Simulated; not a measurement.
# V_F-H in LiF (Fm-3m), charge 0, part 2 of 2

One charge state (0) of a complex in LiF (Fm-3m), run in a cell of 54 host atoms with 1 F taken out and 1 H put in.

Plane-wave PAW DFT, PBEsol; relaxation and single points of a defect supercell.

So far: Set-up; Geometry, PBEsol.

## 2. Geometry, PBEsol (continued)

Level of this step: plane-wave PAW DFT, PBEsol; relaxation of all atoms of a defect supercell; PAW set soft_1.

The steps of the relaxation:

```csv
step,energy less that of the first step (eV),largest force component (eV/Å)
1,0.0000,1.6196
2,-0.7946,1.0170
3,-1.2619,0.6323
4,-1.5181,0.3966
5,-1.6665,0.4146
6,-1.8197,0.3960
7,-1.9844,0.4018
8,-2.1462,0.3311
9,-2.2825,0.2364
10,-2.3764,0.1440
11,-2.4057,0.0664
12,-2.4084,0.0139
13,-2.4084,0.0139
```

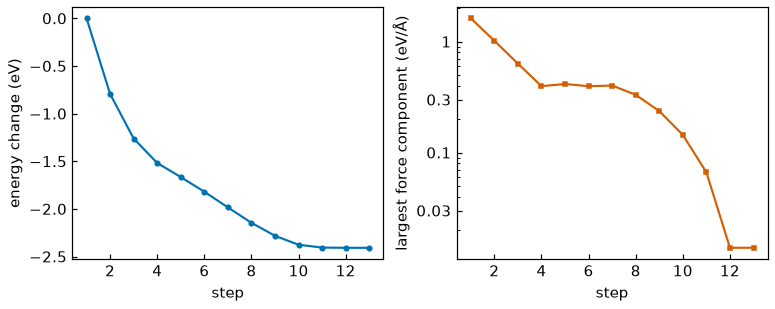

Energy and largest force along the relaxation.

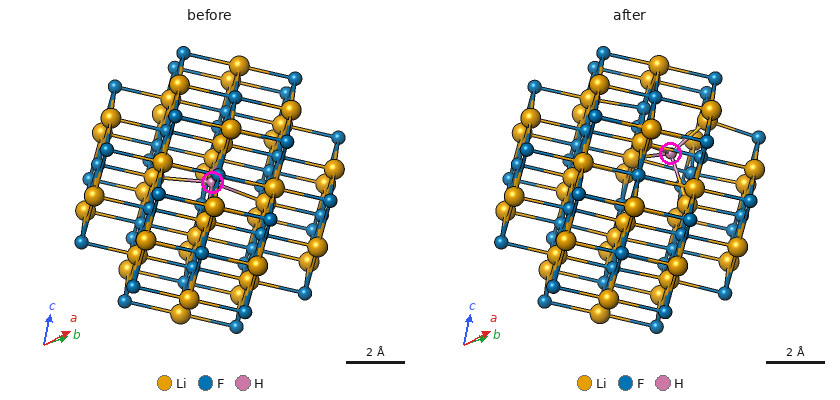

Before and after: the atoms that start within 5 Å of the centre. H54, which moves most, is ringed if it is among them.

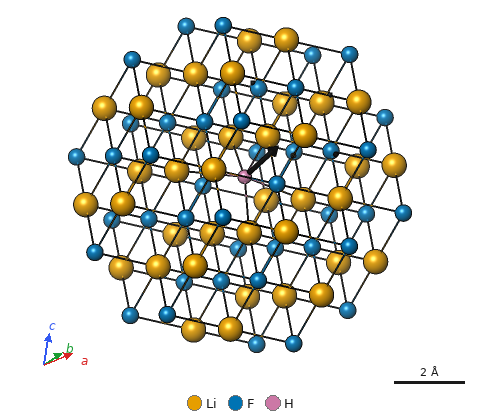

Displacements in the relaxation from the typed sites near the centre, scaled, the mean shift taken out; the longest in the cell stands for 1.74 Å.

The atoms that moved most (Å, from the sites as typed, ahead of the random displacement, the mean shift of all atoms taken out):

```csv
atom,dx,dy,dz,length
H54,1.102,0.778,1.104,1.744
Li52,0.111,0.116,0.110,0.195
F45,-0.149,0.065,0.059,0.173
F29,0.059,0.065,-0.148,0.172
F33,0.058,-0.141,0.058,0.163
Li46,-0.058,0.047,-0.057,0.094
Li50,-0.057,-0.050,0.040,0.086
Li34,0.040,-0.050,-0.056,0.085
```

The largest force component ends at 0.0139 eV/Å, within the tolerance of 0.02 eV/Å. The energy fell by 2.41 eV, counted from the randomly displaced start.

The atoms nearest to the centre after the run:

```csv
atom,distance (Å)
H54,1.920
Li34,2.047
Li50,2.048
Li46,2.051
Li32,2.059
Li28,2.060
Li44,2.062
F16,2.846
F31,2.847
F12,2.847
F43,2.849
F24,2.849
F39,2.850
F10,2.866
F26,2.867
F22,2.868
```

Neighbours of the added atoms: H54: Li52 1.75, F45 1.84, F29 1.84 Å.

## 3. Single point

The relaxed structure is kept and the sampling changed to a 2×2×2 shifted mesh. This run also reports how far each state near the gap is spread, and the spin density at the nuclei.

The sampling is now a 2×2×2 shifted mesh.

Input file q0_M2.point/input.yaml:

```yaml
crystal:
  checkpoint: "../q0_M2.relax.run"
  host: checkpoint
basis:
  ecutwfc: 420
  xc_grid: 2
hamiltonian:
  xc: pbesol
  pseudopotentials: { kind: paw, paw: { folder: soft_1 }, xc_functional: pbe }
kpoints:
  mp_grid: { grid: [2, 2, 2], shift: [0.5, 0.5, 0.5] }
magnetization:
  spin_polarized: true
  initial_magnetization: 2
  spin_locking: { lock_magnetization: hard }
scf:
  occupations: { method: fermi_dirac, width: 0.01 }
  max_iter: 100
output:
  forces: true
  eigenvalues: true
  charged_corrections:
    epsilon: 2.09
    static_epsilon: 9.46
    defect_position: [0.5, 0.5, 0.5]
  eigenstates: { localisation: true }
  populations: true
  efg: {}
  band_densities: [{ bands: [v1, v1] }, { bands: [c1, c1] }]
  write_density: true
  write_potential: true
  volumetric_format: npy
  elf: true
checkpoint:
  read: "../q0_M2.relax.run"
  write: "../q0_M2.point.run"
  compress: false
  write_wavefunctions: false
  write_every: 100000
```

Launch:

```bash
$ dft run input.yaml --threads 4 --pin off --max-ram 7536MiB --backend cpu --events-out ev --progress --plain --runs-dir out
```

Numbers of over 12 decimals in the logs are rounded to 6 here.

The program printed:

```text
[...]
crystal.checkpoint: the structure is that of <dir>, a `relax` run, at its step 13: its result, under pbesol at a charge of 0 e; 54 atoms read, 0 with a starting moment; crystal.structure_sha256 for this input is
[...]
Crystal: 54 atoms, lattice volume = 434.138 Å³
Basis set: ecut = 420 eV, 8441 PW (Γ), exchange–correlation on 120×120×120 points (8 copies of the dense FFT grid, shifted against one another)
Bands: 187, of which v1, the nominal top of the filled ones, is band 132 counted from 1 (131 counted from 0)
Symmetry: 1 space group operations
[...]
k-points: 4 of 8 (time reversal used)
[...]
Starting moments: Σ|m| = 2 μB on 54 of 54 sites; this step starts from the density that it was given
[...]
SCF iter   7: F=-26384.356680 eV  HF=-26384.356680 eV  |F-HF|=3.02e-9  |Δ(HF+E_count)|=   1.65e-8  Δρ=7.89e-7 (↑7.89e-7 ↓6.31e-7)  dr2=8.06e-9  dr2_m=4.70e-10  M=2.000 μB ∫|m|=2.033 μB  ethr=2.44e-11  ⟨swp⟩=6.5  Hψ=6274  notcnv=0
SCF 1 converged in 7 iterations: F = -26384.356680 eV  dr2 = 8.06e-9
[...]
SCF converged after 7 iterations
Stability checked in part: among states of this total moment the steps that led to this state did not find it unstable. No probe was made; neither looks for a lower state of another moment (fixed_total_moment; see scf.lower_state_search)
Magnetization: 2.0000 μB (133.0000 up, 131.0000 down)
Absolute magnetization: 2.0322 μB (∫|ρ↑−ρ↓|, with the PAW one-centre terms)
[...]
Per-site moments (μB) at R_I (Å): [(4.3071740733716885e-5, 0.824471), (0.00033606, 0.819087), (0.000346364, 0.821624), [... 51 left out ...]
Free energy (F): -26384.356680 eV
[...]
Internal energy: -26384.356680 eV  (E = F + TS)
E sigma→0 (E₀):  -26384.356680 eV
Fermi energy:    6.841133 (↑ 8.929691, ↓ 3.529674) eV
[...]
--- Forces (eV/Å), atoms counted from 1 ---
  atom   1  Li    -0.00140821    -0.00111540    -0.00137965
  atom   2  F      0.00335258     0.00390433     0.00327236
  [... 9 atoms left out ...]
  atom  12  F      0.01316288     0.00315009    -0.01266903
  [... 3 atoms left out ...]
  atom  16  F      0.01298001    -0.01263468     0.00301944
  [... 11 atoms left out ...]
  atom  28  Li     0.00204742     0.00249176     0.03316247
  [... 2 atoms left out ...]
  atom  31  F      0.00271374    -0.01254959     0.01236123
  atom  32  Li     0.00252278     0.03305545     0.00276716
  [... 1 atom left out ...]
  atom  34  Li    -0.01409905    -0.00962058    -0.00967183
  [... 9 atoms left out ...]
  atom  44  Li     0.03326304     0.00227835     0.00212965
  [... 1 atom left out ...]
  atom  46  Li    -0.00876385    -0.01548296    -0.00910343
  [... 3 atoms left out ...]
  atom  50  Li    -0.00948297    -0.00951835    -0.01417152
  [... 3 atoms left out ...]
  atom  54  H      0.00109444    -0.00101063     0.00016545
  max |Σ_I F_I| component: 1.66e-5 eV/Å
--- PAW observables at the nuclei: V_zz in 10²¹ V/m², potentials from the cell's mean, atoms counted from 1 ---
  [... 22 lines on atoms farther from the defect left out ...]
  atom  12  F  V_zz =    +0.236543   η = 0.7176   by run symmetry: allowed
            electrostatic potential = -734.557252 V   contact ρ = 3115.050170 e/Å³   contact ρ_s (e/Å³): all electrons +0.231950, valence +0.254318
  [... 6 lines on atoms farther from the defect left out ...]
  atom  16  F  V_zz =    +0.236424   η = 0.7089   by run symmetry: allowed
[...]
atom  28  Li V_zz =    -0.045607   η = 0.0594   by run symmetry: allowed
[...]
atom  31  F  V_zz =    +0.237903   η = 0.7040   by run symmetry: allowed
[...]
atom  32  Li V_zz =    -0.045542   η = 0.0584   by run symmetry: allowed
[...]
atom  34  Li V_zz =    -0.037774   η = 0.6475   by run symmetry: allowed
[...]
atom  44  Li V_zz =    -0.045682   η = 0.0593   by run symmetry: allowed
[...]
atom  46  Li V_zz =    -0.038010   η = 0.6493   by run symmetry: allowed
[...]
atom  50  Li V_zz =    -0.037850   η = 0.6475   by run symmetry: allowed
[...]
atom  54  H  V_zz =    +0.211968   η = 0.0192   by run symmetry: allowed
[...]
--- Band table (eV; the first three rows and the last of 8) ---
[...]
[... further k-points left out ...]
--- Löwdin populations: 54 sites ---
  site symbol       q [e]    m [muB]
     0     Li      2.2202     0.0007
     1      F      7.7196     0.0004
  [... 9 atoms left out ...]
    11      F      7.7214     0.0089
  [... 3 atoms left out ...]
    15      F      7.7214     0.0089
  [... 11 atoms left out ...]
    27     Li      2.3150     0.1224
  [... 2 atoms left out ...]
    30      F      7.7214     0.0089
    31     Li      2.3150     0.1224
  [... 1 atom left out ...]
    33     Li      2.2727     0.0801
  [... 9 atoms left out ...]
    43     Li      2.3150     0.1224
  [... 1 atom left out ...]
    45     Li      2.2725     0.0800
  [... 3 atoms left out ...]
    49     Li      2.2726     0.0801
  [... 3 atoms left out ...]
    53      H      1.1111     0.7016
  spilling = 0.006874 (of n_electrons = 264.000000)
--- Band densities, each state counted as filled ---
  window                                       electrons  max residual (eV)  cut levels
  bands: [v1, v1]                    1.000000 + 1.000000             4.2e-4           0
  bands: [c1, c1]                    1.000000 + 1.000000             6.6e-5           0
```

It took 54 s on 4 threads of Arm Neoverse V2, shared host; peak memory 1.9 GiB.

Under PBEsol at a 2×2×2 shifted mesh the largest force component on this structure is 0.04 eV/Å.

From eigenstates.tsv, first k-point; energies on the run's zero. The participation number counts the atoms that a state is spread over, of 54; bands count from 0.

```csv
spin,band,energy (eV),occupation,participation,largest share on,share
down,125,0.646,1.00,16.5,F26,0.14
down,126,0.709,1.00,19.4,F20,0.09
down,127,0.715,1.00,19.5,F53,0.11
down,128,0.715,1.00,19.6,F53,0.11
down,129,0.837,1.00,12.5,F20,0.14
down,130,0.838,1.00,12.4,F8,0.15
down,131,6.214,0.00,3.8,H54,0.48
down,132,9.219,0.00,14.4,Li28,0.12
down,133,10.464,0.00,47.7,Li1,0.04
down,134,11.388,0.00,47.5,F22,0.03
down,135,11.497,0.00,41.8,F31,0.04
up,127,0.686,1.00,20.9,F53,0.10
up,128,0.686,1.00,21.2,F53,0.10
up,129,0.784,1.00,18.8,F20,0.10
up,130,0.784,1.00,18.8,F8,0.10
up,131,3.952,1.00,4.1,H54,0.44
up,132,7.358,1.00,10.9,Li28,0.14
up,133,10.380,0.00,48.9,Li1,0.03
up,134,11.195,0.00,26.9,Li46,0.08
up,135,11.196,0.00,27.0,Li34,0.08
up,136,11.306,0.00,44.1,F10,0.04
up,137,11.650,0.00,46.5,F53,0.04
```

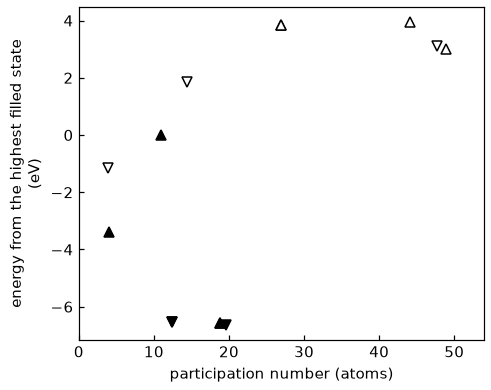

States next to the filling edge at the first k-point: energy against spread. Filled marks are occupied, open marks empty; triangles up and down are the spins.

Under PBEsol at the first k-point of a 2×2×2 shifted mesh, the highest filled state is spin up, spread over 11 of 54 atoms, and the lowest empty one, 1.14 eV below it, is spin down, spread over 4 of 54 atoms.

Löwdin populations of the atoms near the centre, and their excess over far atoms of the same element, which can also hold differences between inequivalent host sites (the log counts sites from 0):

```csv
atom,distance from the centre (Å),electrons,excess
H54,1.92,1.111,-
Li34,2.05,2.273,0.050
Li50,2.05,2.273,0.050
Li46,2.05,2.272,0.050
Li32,2.06,2.315,0.092
Li28,2.06,2.315,0.092
Li44,2.06,2.315,0.092
F16,2.85,7.721,0.001
```

The largest moments in the atoms' spheres: H54 0.49, F45 0.09, F29 0.09, F33 0.09, Li32 0.02, Li28 0.02 μB.

Isotropic hyperfine couplings from the contact spin densities (Fermi contact term with core polarisation, no dipolar part), the largest:

```csv
atom,isotope,distance from the centre (Å),contact spin density (e/Å³),A (MHz)
H54,1H,1.92,1.93,637.9
F45,19F,2.93,1.13,352.4
F29,19F,2.93,1.13,351.1
F33,19F,2.92,1.12,349.2
F22,19F,2.87,0.285,89.0
F26,19F,2.87,0.285,89.0
F10,19F,2.87,0.285,88.9
F31,19F,2.85,0.232,72.4
F16,19F,2.85,0.232,72.4
F24,19F,2.85,0.232,72.3
```

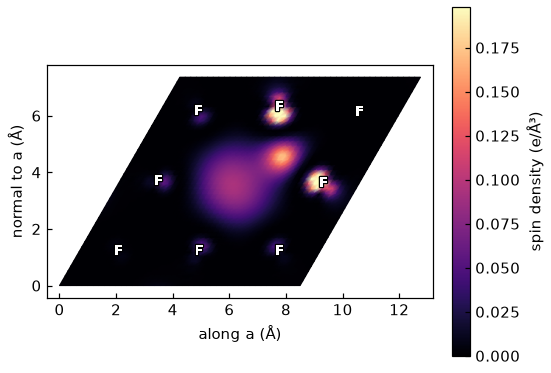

Spin density in the ac plane at fractional y = 0.500, through the centre, with atoms of F within 0.45 Å of it.

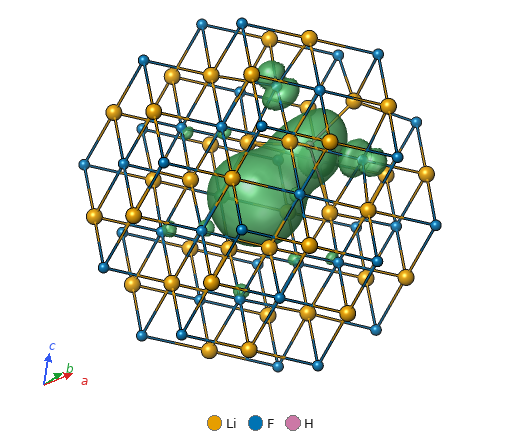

Surface of spin density = 0.035 e/Å³, which holds about 70 % of the integral of its size. Atoms within 5.5 Å of the centre are drawn.

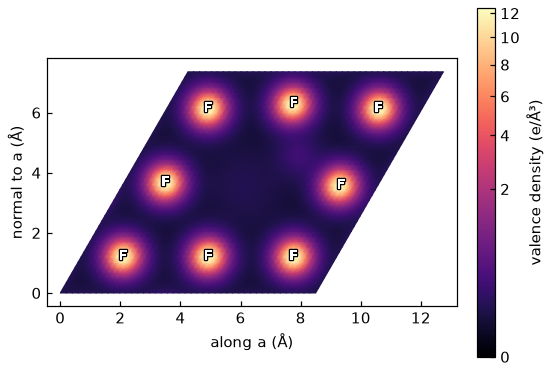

Valence density in the ac plane at fractional y = 0.500, through the centre, with atoms of F within 0.45 Å of it. It is the smooth field of the valence electrons, not physical close to the nuclei. The colour scale is stretched toward low values.

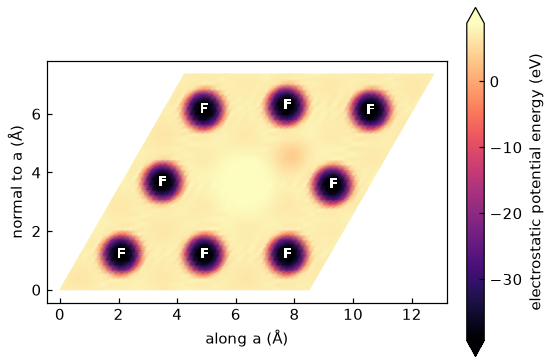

Electrostatic potential energy in the ac plane at fractional y = 0.500, through the centre, with atoms of F within 0.45 Å of it. With pseudopotentials it is smooth inside the atoms' cores, unlike the true potential.

From the caveats of place-levels on the PBEsol run of this state at a 2×2×2 shifted mesh, each cut to its opening words:

- charge 0 (2 μB): its alignment with the host at atomic sites is doubtful: the cell is too small to show whether the defect's potential has decayed: take a larger one
- charge 0 (2 μB): its moments are held at its close (magnetization.spin_locking), by a field of 0.627 eV a Bohr magneton, and its energy and levels are of the state that this [...]

## 4. Results

| Quantity | Value |
| --- | --- |
| charge | 0 |
| total moment | 2.00 μB, locked in the input |
| energy over the lowest state of this charge, uncorrected | 5.61 eV |
| energy gained in the first finished relaxation of this state as set up | 2.41 eV, from the start as set up |
| largest displacement from the places given at the start | 1.74 Å |
| atoms nearest to the centre | H 1.92, Li 2.05, Li 2.05, Li 2.05, Li 2.06, Li 2.06, Li 2.06 Å |
| highest filled state at the first k-point | spin up, spread over 11 of 54 atoms |
| lowest empty state at the first k-point | 1.14 eV below it, spin down, spread over 4 of 54 atoms |
| largest contact hyperfine coupling | 638 MHz (1H, H54) |

What this shows: At charge 0 the cell relaxes by 2.41 eV from its start (a figure that depends in part on that start) in its first finished relaxation; after the last one (PBEsol) atoms stand up to 1.74 Å from the places given at the start; at the first k-point the highest filled state is spread over 11 of 54 atoms and the lowest empty one lies 1.14 eV below it. place-levels (PBEsol) holds charge 0 at 0 μB (lowest) and 2 μB (5.61 eV over the lowest), and puts (+1/0) at 1.90 eV above the valence top, with a gap of 9.06 eV. Another run of this charge, with another spin or start, lies 5.61 eV lower under PBEsol at a 2×2×2 shifted mesh, so this is not the ground state. The energy fell by 2.408 eV from the randomly displaced start; against the sites as typed, H54 ends farthest off, by 1.74 Å, once the mean shift is taken out. What this leaves open: the images are only 8.5 Å apart; PBEsol makes the gap too small and tends to spread out bound carriers.

[Logs are printed without paths, hosts, clocks, repeated set-up lines and the standing remarks that a program may print on its own settings, such as how far it seeks lower states.]

[Hosts, paths, dates, database ids (printed as entryN), source tags and the programs' standing remarks are cut or masked in the printed files.]

[A defect's name tells the site on which it was built; relaxed atoms can leave that site.]

[For some hosts the program warned that the k-mesh of the response run may be too coarse for force constants and the static dielectric constant; such warnings are not shown here.]
